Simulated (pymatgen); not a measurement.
# Powder pattern of RhGe

RhGe is cubic, space group P2₁3 (No. 198). The X-ray powder pattern was calculated from the crystal structure from 2° to 20° for Mo Kα₁ radiation (0.7093 Å) (kinematic theory, neutral, spherical atoms, B factors of 0.9 to 1.3 Å²). Lines under 0.5 % of the strongest are left out. Each line is drawn as a peak 0.04° wide.

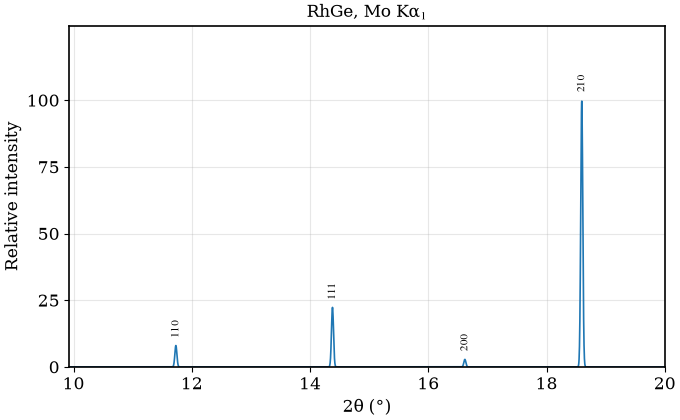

## Read from the plot

1. Which spacing of lattice planes gives the strongest line?
2. Where would the line at 14.38° stand with Cu Kα radiation (1.54184 Å)?
3. The line at 14.38° is (111). How long is the edge of the cubic cell?

## Answers

1. d = λ / (2 sin θ) = 0.7093 / (2 × sin 9.300°) = 2.195 Å; the planes are (210).
2. The spacing stays at 2.834 Å, so sin θ = 1.54184 / (2 × 2.834) = 0.2720 and 2θ = 31.6°.
3. a = d√3 = 2.834 × 1.732 = 4.91 Å.

Measured cost: 1.2 s on 1 thread of Arm Neoverse V2, shared host (pymatgen, X-ray powder pattern, GeRh).
